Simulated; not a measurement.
# NbH₂O (quartet): wB97M-V, B2PLYP, RPA-PBE over vertical spin and charge gaps, def2-TZVPP

How well do these functionals follow the top wave-function level for NbH₂O (quartet) over vertical spin and charge gaps?

Computed with an electronic-structure code, Gaussian basis. Level: def2-TZVPP, all electrons in the functionals, frozen cores in the correlation of double hybrids and RPA.

To be run: wB97M-V, B2PLYP, RPA-PBE, at charge 0, quartet; charge 0, doublet; charge 0, sextet; charge 1, triplet; charge 1, quintet.

11 further runs of the same task are left out: 4 for a known fault of the program, 2 that didn't finish, 5 set aside as unsound or not needed.

## (1) The geometry

The geometry is a PBE0/def2-TZVP stationary point (not a proven minimum). No spin-orbit coupling is included. Elements past krypton take def2 core potentials.

4 atoms, charge 0, spin multiplicity 4.

Atoms are counted from 1 here; the program's logs count them from 0.

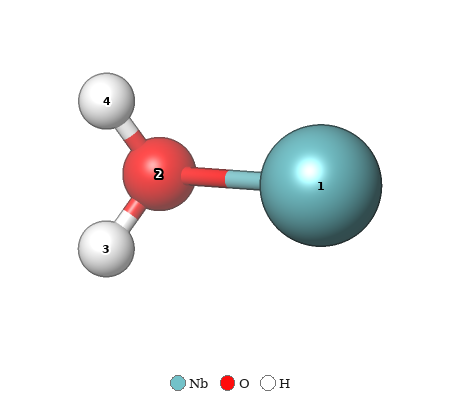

The structure; niobium teal, oxygen red, hydrogen white; atoms are numbered from 1 in the order of the file.

No dispersion term is added; wB97M-V holds VV10 nonlocal correlation.

The geometry shown and the zero of energy belong to the point charge 0, quartet. The yardstick, UCCSD(T), and other wave-function levels (R restricted, U unrestricted, valence and pair active spaces) come from earlier runs.

## (2) wB97M-V, charge 0, quartet

The input, in.yaml:

```yaml
crystal:
  periodic: [false, false, false]
  atoms:
    - {symbol: Nb, position_ang: [0.008711, 0.000000, 0.366667]}
    - {symbol: O, position_ang: [-0.095208, -0.000001, -1.850705]}
    - {symbol: H, position_ang: [0.354164, 0.780350, -2.210214]}
    - {symbol: H, position_ang: [0.354163, -0.780354, -2.210213]}
basis:
  gaussian: {orbitals: def2-TZVPP}
magnetization: {spin_polarized: true, initial_magnetization: 3}
hamiltonian: {xc: {name: wB97M-V}}
output: {orbitals: {seedname: orbitals}}
```

Run with:

```
dft run in.yaml --threads 2 --pin off --events-out ev --progress --plain --max-ram 24576MiB --backend cuda --devices 0, --max-vram 18GiB
```

Log:

```text
Functional definition: wB97M-V
  name "wB97M-V"
  cite "Mardirossian & Head-Gordon, J. Chem. Phys. 144, 214110 (2016) doi:10.1063/1.4952647"
  cite "Becke, J. Chem. Phys. 107, 8554 (1997) doi:10.1063/1.475007"
  cite "Vydrov & Van Voorhis, J. Chem. Phys. 133, 244103 (2010) doi:10.1063/1.3521275"
  # Of w^i u^j: cxij and so on, Table III.
  parameter omega = 0.3/bohr
  parameter cx = 0.15
  parameter cx01 = 1.007
  parameter cx10 = 0.259
  parameter css00 = 0.443
  parameter css04 = -1.437
  parameter css10 = -4.535
  parameter css20 = -3.390
  parameter css43 = 4.278
  parameter cos00 = 1.000
  parameter cos10 = 1.358
  parameter cos20 = 2.924
  parameter cos21 = -8.812
  parameter cos60 = -1.390
  parameter cos61 = 9.142
  parameter b = 6.0
  parameter c = 0.01
  gx(w, u) = 1 - cx + cx01*u + cx10*w
  gss(w, u) = css00 + css04*u^4 + css10*w + css20*w^2 + css43*w^4*u^3
  gos(w, u) = cos00 + cos10*w + (cos20 + cos21*u)*w^2 + (cos60 + cos61*u)*w^6
  exchange = spin_sum(e_x_unif_sr(omega)*gx(b97_w, b97_u_x)) + cx*exact_x_sr(omega) + exact_x_lr(omega)
  correlation = spin_sum(e_c_pw_mod_same_spin*gss(b97_w, b97_u_same))
      + integral(e_c_pw_mod_opposite_spin*gos(b97_w_opposite, b97_u_opposite)) + vv10(b, c)
613 factors; their error is unknown
155 factors; integrals over basis functions are off by at most 8.5e-5 eV
mean field evaluation 1: about -3621.3646 eV, gradient 2.7e1 eV
mean field evaluation 2: about -3621.3910 eV, gradient 2.9e1 eV
mean field evaluation 4: about -3623.9624 eV, gradient 1.1e0 eV
mean field evaluation 8: about -3624.0579 eV, gradient 1.9e-1 eV
mean field evaluation 16: about -3624.0690 eV, gradient 1.2e-1 eV
mean field evaluation 32: about -3624.1924 eV, gradient 9.7e-6 eV
mean field -3624.19243857 eV, -133.1866155514 hartree, gradient 9.6e-6 eV, S^2 3.800210; 5 other end points of the search recorded, 0 dependent functions left out
reference -3624.19248341 eV, -133.1866171994 hartree; 13, 10 occupied and 102, 105 virtual orbitals, 613 factors
Total energy: -3624.19248341 eV, -133.1866171994 hartree
```

Wall time 25 s (1 × H100 (card shared with other runs) with 2 threads of AMD EPYC 7R13, shared host); peak host memory 0.93 GiB.

From the report: ⟨S²⟩ of the determinant 3.800 (pure quartet: 3.75).

## (3) wB97M-V, charge 0, doublet

Changes to in.yaml since step 2:

```diff
@@ -9,4 +9,4 @@
   gaussian: {orbitals: def2-TZVPP}
-magnetization: {spin_polarized: true, initial_magnetization: 3}
+magnetization: {spin_polarized: true, initial_magnetization: 1}
 hamiltonian: {xc: {name: wB97M-V}}
-output: {orbitals: {seedname: orbitals}}
+output: {forces: true, orbitals: {seedname: orbitals}}
```

Launched as before.

Log:

```text
Functional definition: wB97M-V
  name "wB97M-V"
  cite "Mardirossian & Head-Gordon, J. Chem. Phys. 144, 214110 (2016) doi:10.1063/1.4952647"
  cite "Becke, J. Chem. Phys. 107, 8554 (1997) doi:10.1063/1.475007"
  cite "Vydrov & Van Voorhis, J. Chem. Phys. 133, 244103 (2010) doi:10.1063/1.3521275"
  # Of w^i u^j: cxij and so on, Table III.
  parameter omega = 0.3/bohr
  parameter cx = 0.15
  parameter cx01 = 1.007
  parameter cx10 = 0.259
  parameter css00 = 0.443
  parameter css04 = -1.437
  parameter css10 = -4.535
  parameter css20 = -3.390
  parameter css43 = 4.278
  parameter cos00 = 1.000
  parameter cos10 = 1.358
  parameter cos20 = 2.924
  parameter cos21 = -8.812
  parameter cos60 = -1.390
  parameter cos61 = 9.142
  parameter b = 6.0
  parameter c = 0.01
  gx(w, u) = 1 - cx + cx01*u + cx10*w
  gss(w, u) = css00 + css04*u^4 + css10*w + css20*w^2 + css43*w^4*u^3
  gos(w, u) = cos00 + cos10*w + (cos20 + cos21*u)*w^2 + (cos60 + cos61*u)*w^6
  exchange = spin_sum(e_x_unif_sr(omega)*gx(b97_w, b97_u_x)) + cx*exact_x_sr(omega) + exact_x_lr(omega)
  correlation = spin_sum(e_c_pw_mod_same_spin*gss(b97_w, b97_u_same))
      + integral(e_c_pw_mod_opposite_spin*gos(b97_w_opposite, b97_u_opposite)) + vv10(b, c)
613 factors; their error is unknown
155 factors; integrals over basis functions are off by at most 8.5e-5 eV
mean field evaluation 1: about -3619.9853 eV, gradient 2.8e1 eV
mean field evaluation 2: about -3619.8829 eV, gradient 3.1e1 eV
mean field evaluation 4: about -3622.8170 eV, gradient 1.1e0 eV
mean field evaluation 8: about -3622.8937 eV, gradient 2.0e-1 eV
mean field evaluation 16: about -3623.0891 eV, gradient 2.6e0 eV
mean field evaluation 32: about -3623.4933 eV, gradient 5.7e-4 eV
mean field evaluation 64: about -3623.4974 eV, gradient 4.2e-2 eV
mean field evaluation 96: about -3623.4926 eV, gradient 1.6e-1 eV
mean field evaluation 128: about -3623.4960 eV, gradient 5.5e-2 eV
mean field evaluation 160: about -3623.4933 eV, gradient 1.5e-2 eV
mean field evaluation 192: about -3623.4365 eV, gradient 9.3e-2 eV
mean field evaluation 224: about -3623.4971 eV, gradient 6.6e-3 eV
mean field evaluation 256: about -3623.4366 eV, gradient 5.1e-2 eV
mean field -3623.49733259 eV, -133.1610708778 hartree, gradient 4.0e-10 eV, S^2 1.936010; 15 other end points of the search recorded, 0 dependent functions left out
the calculation of the forces begins
reference -3623.49737828 eV, -133.1610725572 hartree; 12, 11 occupied and 103, 104 virtual orbitals, 613 factors
WARN: the results are in doubt because the forces break the atoms' symmetry
Total energy: -3623.49737828 eV, -133.1610725572 hartree
Atom 0 at     0.008711     0.000000     0.366667 Å, force    -0.008256     0.000797     0.195784 eV/Å
Atom 1 at    -0.095208    -0.000001    -1.850705 Å, force     0.128125     0.012093    -0.205664 eV/Å
Atom 2 at     0.354164     0.780350    -2.210214 Å, force    -0.063593    -0.128028     0.009042 eV/Å
Atom 3 at     0.354163    -0.780354    -2.210213 Å, force    -0.056276     0.115138     0.000839 eV/Å
Dipole moment:     0.145799     0.005809    -0.683066 e Å
In doubt: the forces break the atoms' symmetry
```

Run time: 97 s. Hardware: 1 × H100 (card shared with other runs) with 2 threads of AMD EPYC 7R13, shared host; peak host memory 0.94 GiB.

From the report: ⟨S²⟩ of the determinant 1.936 (pure doublet: 0.75). The determinant is far from a pure spin state, so its energy mixes those of several spin states (harmless only where they are near-degenerate, as at dissociation). Mind the lines of doubt at the end of the log.

From charge 0, quartet: +16.0 kcal/mol.

## (4) wB97M-V, charge 0, sextet

Changes to in.yaml since step 3:

```diff
@@ -9,3 +9,3 @@
   gaussian: {orbitals: def2-TZVPP}
-magnetization: {spin_polarized: true, initial_magnetization: 1}
+magnetization: {spin_polarized: true, initial_magnetization: 5}
 hamiltonian: {xc: {name: wB97M-V}}
```

Launched as before.

Log:

```text
Functional definition: wB97M-V
  name "wB97M-V"
  cite "Mardirossian & Head-Gordon, J. Chem. Phys. 144, 214110 (2016) doi:10.1063/1.4952647"
  cite "Becke, J. Chem. Phys. 107, 8554 (1997) doi:10.1063/1.475007"
  cite "Vydrov & Van Voorhis, J. Chem. Phys. 133, 244103 (2010) doi:10.1063/1.3521275"
  # Of w^i u^j: cxij and so on, Table III.
  parameter omega = 0.3/bohr
  parameter cx = 0.15
  parameter cx01 = 1.007
  parameter cx10 = 0.259
  parameter css00 = 0.443
  parameter css04 = -1.437
  parameter css10 = -4.535
  parameter css20 = -3.390
  parameter css43 = 4.278
  parameter cos00 = 1.000
  parameter cos10 = 1.358
  parameter cos20 = 2.924
  parameter cos21 = -8.812
  parameter cos60 = -1.390
  parameter cos61 = 9.142
  parameter b = 6.0
  parameter c = 0.01
  gx(w, u) = 1 - cx + cx01*u + cx10*w
  gss(w, u) = css00 + css04*u^4 + css10*w + css20*w^2 + css43*w^4*u^3
  gos(w, u) = cos00 + cos10*w + (cos20 + cos21*u)*w^2 + (cos60 + cos61*u)*w^6
  exchange = spin_sum(e_x_unif_sr(omega)*gx(b97_w, b97_u_x)) + cx*exact_x_sr(omega) + exact_x_lr(omega)
  correlation = spin_sum(e_c_pw_mod_same_spin*gss(b97_w, b97_u_same))
      + integral(e_c_pw_mod_opposite_spin*gos(b97_w_opposite, b97_u_opposite)) + vv10(b, c)
613 factors; their error is unknown
155 factors; integrals over basis functions are off by at most 8.5e-5 eV
mean field evaluation 1: about -3620.8058 eV, gradient 2.9e1 eV
mean field evaluation 2: about -3621.6659 eV, gradient 2.8e1 eV
mean field evaluation 4: about -3624.1878 eV, gradient 1.2e0 eV
mean field evaluation 8: about -3624.2207 eV, gradient 1.2e-1 eV
mean field evaluation 16: about -3624.2360 eV, gradient 1.2e-2 eV
mean field evaluation 32: about -3624.2361 eV, gradient 2.3e-4 eV
mean field -3624.23607371 eV, -133.1882191133 hartree, gradient 3.2e-5 eV, S^2 8.752093; 5 other end points of the search recorded, 0 dependent functions left out
the calculation of the forces begins
reference -3624.23612061 eV, -133.1882208371 hartree; 14, 9 occupied and 101, 106 virtual orbitals, 613 factors
Total energy: -3624.23612061 eV, -133.1882208371 hartree
Atom 0 at     0.008711     0.000000     0.366667 Å, force     0.000623     0.000000     0.677388 eV/Å
Atom 1 at    -0.095208    -0.000001    -1.850705 Å, force     0.214567    -0.000001    -0.695960 eV/Å
Atom 2 at     0.354164     0.780350    -2.210214 Å, force    -0.107595    -0.280104     0.009286 eV/Å
Atom 3 at     0.354163    -0.780354    -2.210213 Å, force    -0.107595     0.280104     0.009286 eV/Å
Dipole moment:     0.143184    -0.000001    -0.719059 e Å
```

Wall time 16 s (1 × H100 (card shared with other runs) with 2 threads of AMD EPYC 7R13, shared host); peak host memory 0.94 GiB.

From the report: ⟨S²⟩ of the determinant 8.752 (pure sextet: 8.75).

From charge 0, quartet: -1.0 kcal/mol.

## (5) wB97M-V, charge 1, triplet

Changes to in.yaml since step 4:

```diff
@@ -9,4 +9,5 @@
   gaussian: {orbitals: def2-TZVPP}
-magnetization: {spin_polarized: true, initial_magnetization: 5}
+total_charge: 1
+magnetization: {spin_polarized: true, initial_magnetization: 2}
 hamiltonian: {xc: {name: wB97M-V}}
-output: {forces: true, orbitals: {seedname: orbitals}}
+output: {orbitals: {seedname: orbitals}}
```

Launched as before.

Log:

```text
Functional definition: wB97M-V
  name "wB97M-V"
  cite "Mardirossian & Head-Gordon, J. Chem. Phys. 144, 214110 (2016) doi:10.1063/1.4952647"
  cite "Becke, J. Chem. Phys. 107, 8554 (1997) doi:10.1063/1.475007"
  cite "Vydrov & Van Voorhis, J. Chem. Phys. 133, 244103 (2010) doi:10.1063/1.3521275"
  # Of w^i u^j: cxij and so on, Table III.
  parameter omega = 0.3/bohr
  parameter cx = 0.15
  parameter cx01 = 1.007
  parameter cx10 = 0.259
  parameter css00 = 0.443
  parameter css04 = -1.437
  parameter css10 = -4.535
  parameter css20 = -3.390
  parameter css43 = 4.278
  parameter cos00 = 1.000
  parameter cos10 = 1.358
  parameter cos20 = 2.924
  parameter cos21 = -8.812
  parameter cos60 = -1.390
  parameter cos61 = 9.142
  parameter b = 6.0
  parameter c = 0.01
  gx(w, u) = 1 - cx + cx01*u + cx10*w
  gss(w, u) = css00 + css04*u^4 + css10*w + css20*w^2 + css43*w^4*u^3
  gos(w, u) = cos00 + cos10*w + (cos20 + cos21*u)*w^2 + (cos60 + cos61*u)*w^6
  exchange = spin_sum(e_x_unif_sr(omega)*gx(b97_w, b97_u_x)) + cx*exact_x_sr(omega) + exact_x_lr(omega)
  correlation = spin_sum(e_c_pw_mod_same_spin*gss(b97_w, b97_u_same))
      + integral(e_c_pw_mod_opposite_spin*gos(b97_w_opposite, b97_u_opposite)) + vv10(b, c)
613 factors; their error is unknown
155 factors; integrals over basis functions are off by at most 8.5e-5 eV
mean field evaluation 1: about -3602.5396 eV, gradient 6.3e1 eV
mean field evaluation 2: about -3535.9356 eV, gradient 1.3e2 eV
mean field evaluation 4: about -3616.6488 eV, gradient 4.7e0 eV
mean field evaluation 8: about -3617.0468 eV, gradient 5.1e-1 eV
mean field evaluation 16: about -3617.8656 eV, gradient 2.2e-1 eV
mean field evaluation 32: about -3617.8822 eV, gradient 8.9e-2 eV
mean field evaluation 64: about -3617.8562 eV, gradient 2.6e-1 eV
mean field evaluation 96: about -3617.8390 eV, gradient 2.1e0 eV
mean field evaluation 128: about -3617.8033 eV, gradient 2.4e0 eV
mean field evaluation 160: about -3617.8938 eV, gradient 6.1e-2 eV
mean field -3617.89797425 eV, -132.9552982543 hartree, gradient 9.7e-6 eV, S^2 2.975887; 11 other end points of the search recorded, 0 dependent functions left out
reference -3617.89802701 eV, -132.9553001933 hartree; 12, 10 occupied and 103, 105 virtual orbitals, 613 factors
Total energy: -3617.89802701 eV, -132.9553001933 hartree
```

It took 42 s on 1 × H100 (card shared with other runs) with 2 threads of AMD EPYC 7R13, shared host; peak host memory 0.94 GiB.

From the report: ⟨S²⟩ of the determinant 2.976 (pure triplet: 2.00). The determinant is far from a pure spin state, so its energy mixes those of several spin states (harmless only where they are near-degenerate, as at dissociation).

From charge 0, quartet: +145.2 kcal/mol.

## (6) wB97M-V, charge 1, quintet

Changes to in.yaml since step 5:

```diff
@@ -10,4 +10,4 @@
 total_charge: 1
-magnetization: {spin_polarized: true, initial_magnetization: 2}
+magnetization: {spin_polarized: true, initial_magnetization: 4}
 hamiltonian: {xc: {name: wB97M-V}}
-output: {orbitals: {seedname: orbitals}}
+output: {forces: true, orbitals: {seedname: orbitals}}
```

Launched as before.

Log:

```text
Functional definition: wB97M-V
  name "wB97M-V"
  cite "Mardirossian & Head-Gordon, J. Chem. Phys. 144, 214110 (2016) doi:10.1063/1.4952647"
  cite "Becke, J. Chem. Phys. 107, 8554 (1997) doi:10.1063/1.475007"
  cite "Vydrov & Van Voorhis, J. Chem. Phys. 133, 244103 (2010) doi:10.1063/1.3521275"
  # Of w^i u^j: cxij and so on, Table III.
  parameter omega = 0.3/bohr
  parameter cx = 0.15
  parameter cx01 = 1.007
  parameter cx10 = 0.259
  parameter css00 = 0.443
  parameter css04 = -1.437
  parameter css10 = -4.535
  parameter css20 = -3.390
  parameter css43 = 4.278
  parameter cos00 = 1.000
  parameter cos10 = 1.358
  parameter cos20 = 2.924
  parameter cos21 = -8.812
  parameter cos60 = -1.390
  parameter cos61 = 9.142
  parameter b = 6.0
  parameter c = 0.01
  gx(w, u) = 1 - cx + cx01*u + cx10*w
  gss(w, u) = css00 + css04*u^4 + css10*w + css20*w^2 + css43*w^4*u^3
  gos(w, u) = cos00 + cos10*w + (cos20 + cos21*u)*w^2 + (cos60 + cos61*u)*w^6
  exchange = spin_sum(e_x_unif_sr(omega)*gx(b97_w, b97_u_x)) + cx*exact_x_sr(omega) + exact_x_lr(omega)
  correlation = spin_sum(e_c_pw_mod_same_spin*gss(b97_w, b97_u_same))
      + integral(e_c_pw_mod_opposite_spin*gos(b97_w_opposite, b97_u_opposite)) + vv10(b, c)
613 factors; their error is unknown
155 factors; integrals over basis functions are off by at most 8.5e-5 eV
mean field evaluation 1: about -3606.5198 eV, gradient 6.0e1 eV
mean field evaluation 2: about -3599.2138 eV, gradient 7.4e1 eV
mean field evaluation 4: about -3618.4042 eV, gradient 2.0e0 eV
mean field evaluation 8: about -3618.5695 eV, gradient 2.4e-1 eV
mean field evaluation 16: about -3618.5788 eV, gradient 1.5e-1 eV
mean field evaluation 32: about -3618.6613 eV, gradient 1.2e-5 eV
mean field -3618.66126701 eV, -132.9833487461 hartree, gradient 3.5e-6 eV, S^2 6.002305; 6 other end points of the search recorded, 0 dependent functions left out
the calculation of the forces begins
reference -3618.66131830 eV, -132.9833506309 hartree; 13, 9 occupied and 102, 106 virtual orbitals, 613 factors
Total energy: -3618.66131830 eV, -132.9833506309 hartree
Atom 0 at     0.008711     0.000000     0.366667 Å, force    -0.177641     0.000000    -0.065440 eV/Å
Atom 1 at    -0.095208    -0.000001    -1.850705 Å, force     0.584861    -0.000000     0.601069 eV/Å
Atom 2 at     0.354164     0.780350    -2.210214 Å, force    -0.203610    -0.125735    -0.267814 eV/Å
Atom 3 at     0.354163    -0.780354    -2.210213 Å, force    -0.203610     0.125735    -0.267815 eV/Å
Dipole moment:     0.283450    -0.000000    -0.245186 e Å
```

Run time: 33 s. Hardware: 1 × H100 (card shared with other runs) with 2 threads of AMD EPYC 7R13, shared host; peak host memory 0.93 GiB.

From the report: ⟨S²⟩ of the determinant 6.002 (pure quintet: 6.00).

From charge 0, quartet: +127.6 kcal/mol.

## (7) B2PLYP, charge 0, quartet

Changes to in.yaml since step 6:

```diff
@@ -9,5 +9,4 @@
   gaussian: {orbitals: def2-TZVPP}
-total_charge: 1
-magnetization: {spin_polarized: true, initial_magnetization: 4}
-hamiltonian: {xc: {name: wB97M-V}}
-output: {forces: true, orbitals: {seedname: orbitals}}
+magnetization: {spin_polarized: true, initial_magnetization: 3}
+hamiltonian: {xc: {name: B2PLYP}}
+correlation: {electrons: outside_noble_gas}
```

Launched as before.

Log:

```text
Functional definition: B2PLYP
  name "B2PLYP"
  cite "Grimme, J. Chem. Phys. 124, 034108 (2006) doi:10.1063/1.2148954"
  cite "Becke, Phys. Rev. A 38, 3098 (1988) doi:10.1103/PhysRevA.38.3098"
  cite "Lee, Yang & Parr, Phys. Rev. B 37, 785 (1988) doi:10.1103/PhysRevB.37.785"
  parameter a = 0.53
  parameter c = 0.27
  exchange = (1 - a)*b88_x + a*exact_x
  correlation = (1 - c)*lyp_c + c*(mp2_os + mp2_ss)
733 factors; integrals over basis functions are off by at most 7.0e-4 eV
mean field evaluation 1: about -3615.3986 eV, gradient 2.7e1 eV
mean field evaluation 2: about -3615.4451 eV, gradient 2.7e1 eV
mean field evaluation 4: about -3617.9757 eV, gradient 2.5e0 eV
mean field evaluation 8: about -3618.1335 eV, gradient 5.1e-1 eV
mean field evaluation 16: about -3618.1846 eV, gradient 1.9e-1 eV
mean field evaluation 32: about -3618.3401 eV, gradient 2.9e-6 eV
mean field evaluation 64: about -3618.2453 eV, gradient 8.3e-1 eV
mean field evaluation 96: about -3618.3401 eV, gradient 8.6e-6 eV
mean field -3618.34009051 eV, -132.9715457272 hartree, gradient 8.6e-6 eV, S^2 3.782698; 6 other end points of the search recorded, 0 dependent functions left out
5 core orbitals not correlated: weight in the atoms' cores, before any rotation towards them, 0.991 or more for the frozen orbitals, at most 0.012 for the correlated occupied ones
reference -3618.34021747 eV, -132.9715503929 hartree; 8, 5 occupied and 102, 105 virtual orbitals, 733 factors
second order -11.31282378 eV of doubles, -0.00000000 eV of singles
Total energy: -3621.39467989 eV, -133.0837998164 hartree
```

Wall time 18 s (1 × H100 (card shared with other runs) with 2 threads of AMD EPYC 7R13, shared host); peak host memory 0.8 GiB.

From the report: ⟨S²⟩ of the determinant 3.783 (pure quartet: 3.75).

## (8) B2PLYP, charge 0, doublet

Changes to in.yaml since step 7:

```diff
@@ -9,3 +9,3 @@
   gaussian: {orbitals: def2-TZVPP}
-magnetization: {spin_polarized: true, initial_magnetization: 3}
+magnetization: {spin_polarized: true, initial_magnetization: 1}
 hamiltonian: {xc: {name: B2PLYP}}
```

The command is unchanged.

Log:

```text
Functional definition: B2PLYP
  name "B2PLYP"
  cite "Grimme, J. Chem. Phys. 124, 034108 (2006) doi:10.1063/1.2148954"
  cite "Becke, Phys. Rev. A 38, 3098 (1988) doi:10.1103/PhysRevA.38.3098"
  cite "Lee, Yang & Parr, Phys. Rev. B 37, 785 (1988) doi:10.1103/PhysRevB.37.785"
  parameter a = 0.53
  parameter c = 0.27
  exchange = (1 - a)*b88_x + a*exact_x
  correlation = (1 - c)*lyp_c + c*(mp2_os + mp2_ss)
733 factors; integrals over basis functions are off by at most 7.0e-4 eV
mean field evaluation 1: about -3613.9841 eV, gradient 2.8e1 eV
mean field evaluation 2: about -3614.0388 eV, gradient 2.8e1 eV
mean field evaluation 4: about -3616.7343 eV, gradient 2.3e0 eV
mean field evaluation 8: about -3616.8040 eV, gradient 4.2e-1 eV
mean field evaluation 16: about -3616.8225 eV, gradient 1.8e-1 eV
mean field evaluation 32: about -3617.6404 eV, gradient 2.8e0 eV
mean field evaluation 64: about -3616.8838 eV, gradient 7.3e-3 eV
mean field evaluation 96: about -3617.6354 eV, gradient 1.3e-1 eV
mean field evaluation 128: about -3616.9832 eV, gradient 9.0e-1 eV
mean field evaluation 160: about -3616.9297 eV, gradient 2.4e-3 eV
mean field evaluation 192: about -3617.6716 eV, gradient 1.7e-2 eV
mean field evaluation 224: about -3617.6707 eV, gradient 2.3e-3 eV
mean field evaluation 256: about -3617.6910 eV, gradient 4.2e-2 eV
mean field evaluation 288: about -3617.6897 eV, gradient 8.5e-2 eV
mean field evaluation 320: about -3617.5271 eV, gradient 4.5e0 eV
mean field -3617.69096944 eV, -132.9476909680 hartree, gradient 2.4e-6 eV, S^2 2.083183; 8 other end points of the search recorded, 0 dependent functions left out
5 core orbitals not correlated: weight in the atoms' cores, before any rotation towards them, 0.992 or more for the frozen orbitals, at most 0.008 for the correlated occupied ones
reference -3617.69109733 eV, -132.9476956679 hartree; 7, 6 occupied and 103, 104 virtual orbitals, 733 factors
second order -11.44378945 eV of doubles, -0.00000000 eV of singles
Total energy: -3620.78092049 eV, -133.0612445744 hartree
```

Wall time 52 s (1 × H100 (card shared with other runs) with 2 threads of AMD EPYC 7R13, shared host); peak host memory 0.8 GiB.

From the report: ⟨S²⟩ of the determinant 2.083 (pure doublet: 0.75). The determinant is far from a pure spin state, so its energy mixes those of several spin states (harmless only where they are near-degenerate, as at dissociation).

From charge 0, quartet: +14.2 kcal/mol.

(Continued in part 2 of 2.)
